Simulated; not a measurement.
# RbBr2: one candidate of a structure search, part 2 of 2

Where does this trial cell of RbBr2 go when cell and atoms are let free?

DFT PBE, scalar-relativistic, plane waves, PAW. Earlier steps stand in the parts before.

**4. Final relaxation**

The end of the coarse run is made exact in the group found at a tolerance of 0.06 Å and reduced to its primitive cell.

Contents of input.yaml:

```yaml
crystal:
  lattice:
    - [4.869887017, 0.0, 0.0]
    - [0.0, 4.869887017, 0.0]
    - [0.0, 0.0, 5.073986236]
  atoms:
    - { symbol: Rb, position: [0.0, 0.0, 0.5] }
    - { symbol: Br, position: [0.0, 0.5, 0.0] }
    - { symbol: Br, position: [0.5, 0.0, 0.0] }
basis:
  ecutwfc: 420
kpoints:
  mp_grid: { grid: [10, 10, 10] }
hamiltonian:
  xc: pbe
scf:
  occupations: { method: gaussian, width: 0.1 }
output:
  forces: true
  stress: true
  eigenvalues: true
  write_density: true
  write_potential: true
  elf: true
  volumetric_format: npy
relax:
  adjacent_minimum: "off"
  f_tol: 0.01
  max_steps: 80
  cell: { stress_tol: 0.05 }
```

The run is started by

```bash
> dft run input.yaml --threads 1 --pin off --max-ram 2048MiB --backend cpu --events-out ev --progress --plain --runs-dir out
```

Log (excerpt; [...] marks lines left out):

```text
Warning: RAYON_NUM_THREADS=1 ignored (pool sized by the plan → 1); use --threads N
[...]
Pseudopotentials: kind: paw
Pseudopotential: Rb, paw, valence charge 9, recommended cutoff 420 eV (normal), Rb.paw
Pseudopotential: Br, paw, valence charge 7, recommended cutoff 420 eV (normal), Br.paw
Functional definition: PBE
[...]
Crystal: 3 atoms, lattice volume = 120.334 Å³
Basis set: ecut = 420 eV, 2357 PW (Γ), exchange–correlation on 72×72×72 points (8 copies of the dense FFT grid, shifted against one another)
Bands: 16, of which v1, the nominal top of the filled ones, is band 12 counted from 1 (11 counted from 0)
Symmetry: 16 space group operations
Space group: P4/mmm (ITA 123), of the structure as read, at distance tolerance 4.9e-5 Å
k-points: 126 of 1000
[...]
SCF iter   1: F=—  HF=-8836.659605 eV  |F-HF|=—  |Δ(HF+E_count)|=         —  Δρ=1.09e-3  dr2=1.76e-3  ethr=1.77e-3  ⟨swp⟩=8.6  Hψ=12686  notcnv=0
[...]
       -0.000000       0.000000      -0.003662
  P = ⅓ Tr σ = -0.0008 GPa (-0.008 kbar)
--- Band table (eV; the first three rows and the last of 126) ---
  k-point 0: bands = ["-23.8182", "-12.2406", "-11.4540", "-7.9414", "-7.9414", "-7.9173", "-0.6485", "-0.6485", "-0.0848", "0.6830", "1.5491", "1.5491", "5.3116", "7.0128", "7.8698", "8.8550"]
[...]
--- Relaxed structure (3 steps of the walk, 3 accepted, 1 SCFs on fresh bases) ---
  F+E_penalty+E_count = -8836.66010873 eV   max|allowed force component| = 4.848e-31 eV/Å   (the final SCF, on the basis selected at the relaxed cell)
  cell:  # Å, volume = 121.0261 Å³
    - [4.891274748985429, 3.4195544568823e-33, -3.372060644981157e-33]
    - [3.4195544568823e-33, 4.891274748985429, 6.649133666160028e-34]
    - [-3.5133852674331295e-33, 6.927801935783637e-34, 5.058655372774882]
  atoms:
    - { symbol: Rb, position: [2.508091244493892e-37, 9.053568226440627e-36, 0.49999999999999994] }
    - { symbol: Br, position: [1.7786704224109314e-37, 0.5, 9.398111323208836e-37] }
    - { symbol: Br, position: [0.5, -9.463311132909545e-36, -2.468066046752269e-36] }
```

It took 62 s on 1 thread of Arm Neoverse V1, shared host; peak memory 0.5 GiB.

Relaxation path:

| step | energy from step 1 (eV/cell) | largest force component (eV/Å) | pressure (GPa) | volume (Å³) |
| --- | --- | --- | --- | --- |
| 1 | 0.0000 | 0.0000 | 0.06 | 120.33 |
| 2 | -0.0002 | 0.0000 | 0.04 | 120.58 |
| 3 | -0.0004 | 0.0000 | 0.00 | 121.03 |
| 4 | -0.0004 | 0.0000 | 0.00 | 121.03 |

Step 1 is the start. Step 4 repeats the geometry before it on a plane-wave basis chosen anew for that cell, so its energy need not be comparable with the rows above.

|  | before | after | change |
| --- | --- | --- | --- |
| a (Å) | 4.870 | 4.891 | +0.4 % |
| b (Å) | 4.870 | 4.891 | +0.4 % |
| c (Å) | 5.074 | 5.059 | -0.3 % |
| volume (Å³/atom) | 40.11 | 40.34 | +0.6 % |
| shortest distance (Å) | 3.444 | 3.459 | +0.4 % |
| space group (0.01 Å) | P4/mmm | P4/mmm | same |

The run keeps the 16 symmetry operations of the start, so it could not have lowered the symmetry.

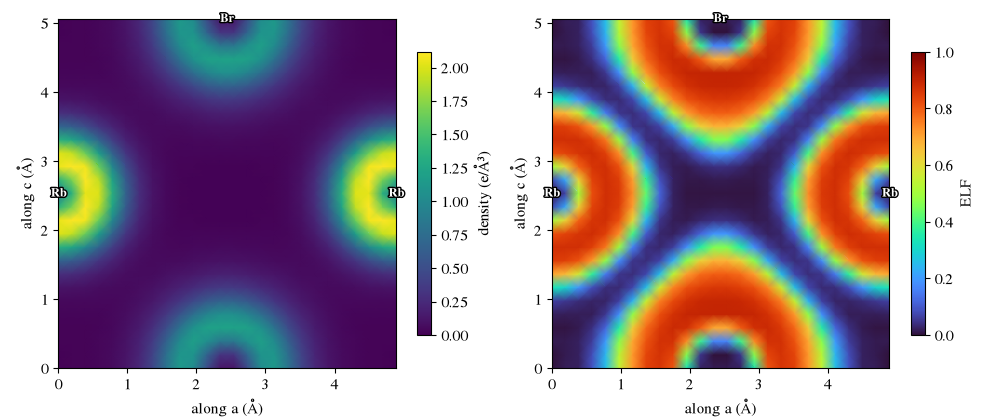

Density (left) and ELF (right) in a lattice plane of the grid's cell (edges 4.89 and 5.06 Å, at 0.000 of the third edge), which holds Rb and Br. Only atoms in the plane are labelled. Both are smooth fields of the valence electrons: close to the nuclei they are not physical.

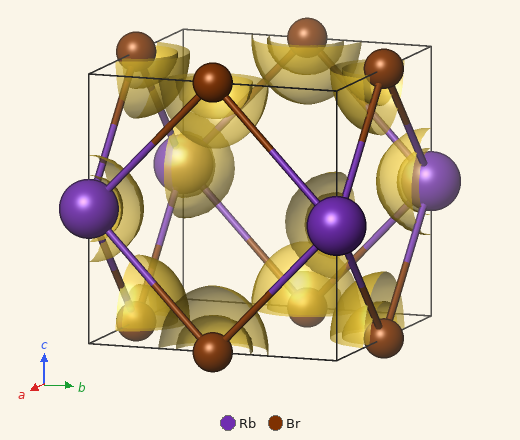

Surface of ELF = 0.84, drawn in one cell.

Maxima of ELF outside the ion cores: 0.90 in the shell around Br, 0.8 Å from Br.

**5. Changed: ecutrho_ratio 12, dispersion d3bjatm, ecutwfc left out**

input.yaml: that of step 4 with these lines changed.

```diff
@@ -10,3 +10,3 @@
 basis:
-  ecutwfc: 420
+  ecutrho_ratio: 12
 kpoints:
@@ -15,2 +15,3 @@
   xc: pbe
+  dispersion: d3bjatm
 scf:
@@ -19,8 +20,4 @@
   forces: true
+  eigenvalues: true
   stress: true
-  eigenvalues: true
-  write_density: true
-  write_potential: true
-  elf: true
-  volumetric_format: npy
 relax:
```

The run is started by

```bash
> dft run input.yaml --threads 1 --pin off --max-ram 2048MiB --backend cpu --events-out ev --progress --plain --runs-dir out
```

Log (excerpt; [...] marks lines left out):

```text
Warning: RAYON_NUM_THREADS=1 ignored (pool sized by the plan → 1); use --threads N
[...]
[... 4 set-up lines as earlier in the session ...]
[...]
Crystal: 3 atoms, lattice volume = 120.334 Å³
Basis set: ecut = 420 eV, 2357 PW (Γ), exchange–correlation on 120×120×120 points (8 copies of the dense FFT grid, shifted against one another)
Bands: 16, of which v1, the nominal top of the filled ones, is band 12 counted from 1 (11 counted from 0)
[... 2 set-up lines as earlier in the session ...]
k-points: 126 of 1000
[...]
SCF iter   1: F=—  HF=-8837.207499 eV  |F-HF|=—  |Δ(HF+E_count)|=         —  Δρ=1.09e-3  dr2=1.76e-3  ethr=1.77e-3  ⟨swp⟩=8.6  Hψ=12682  notcnv=0
[...]
        0.000000      -0.000000       0.011831
  P = ⅓ Tr σ = -0.0004 GPa (-0.004 kbar)
--- Band table (eV; the first three rows and the last of 126) ---
  k-point 0: bands = ["-23.3348", "-11.9349", "-11.0021", "-7.4673", "-7.4673", "-7.4593", "-0.3422", "-0.3422", "0.2734", "1.1200", "2.0957", "2.0957", "5.7251", "7.4693", "8.2984", "9.2714"]
[...]
--- Relaxed structure (4 steps of the walk, 4 accepted, 1 SCFs on fresh bases) ---
  F+E_penalty+E_count = -8837.22021313 eV   max|allowed force component| = 5.536e-31 eV/Å   (the final SCF, on the basis selected at the relaxed cell)
  cell:  # Å, volume = 114.5173 Å³
    - [4.783687085189642, -7.978960399392033e-33, -1.4248143570342917e-33]
    - [-7.978960399392033e-33, 4.783687085189642, 1.3535736391825771e-33]
    - [-1.8804033825698442e-33, 1.410302536927383e-33, 5.004325650278981]
  atoms:
    - { symbol: Rb, position: [-5.558986236217488e-36, 4.2965677379362303e-35, 0.5] }
    - { symbol: Br, position: [3.519323461747991e-36, 0.5, -1.1880077616782656e-35] }
    - { symbol: Br, position: [0.5, -6.671749004300841e-36, -1.2046880578640836e-36] }
```

It took 74 s on 1 thread of Arm Neoverse V1, shared host; peak memory 0.69 GiB.

| run | ending | energy change | pressure (GPa) | gap (eV) | force (eV/Å) | cycles | time |
| --- | --- | --- | --- | --- | --- | --- | --- |
| step 4 | converged | 0 | 0.0 | 0.00 | 0.00 | - | 62 s |
| variant | converged | -186.7 meV/atom (offset of the dispersion model) | 0.0 | 0.00 | 0.00 | - | 74 s |

Changing the numerical grids and dispersion term moves the energy by -186.7 meV/atom, and the final volume goes from 121.03 to 114.52 Å³.

**6. Outcome**

What follows sums up all 2 parts. Changes of volume or cell count from the first structure of part 1.

```
                              quantity                                                                      value
symmetry at the end (tolerance 0.05 Å)                                               space group P4/mmm (No. 123)
                     conventional cell  a = 4.891 Å, b = 4.891 Å, c = 5.059 Å, α = 90.00°, β = 90.00°, γ = 90.00°
                                volume                                                              40.34 Å³/atom
              energy over the elements                                                              -0.98 eV/atom
                       gap on the mesh                                                               none (metal)
```

What this shows: The space group P4/mmm (No. 123) is kept, and the volume per atom grows by 74.6 % from the first guess. It lies below the elements, which doesn't yet make it stable: competing phases were not computed in this session. No finished test with a distortion of lower symmetry is shown, so the end may be a saddle point. The final runs have no spin polarisation, so no magnetic state was tried and one may lie lower.
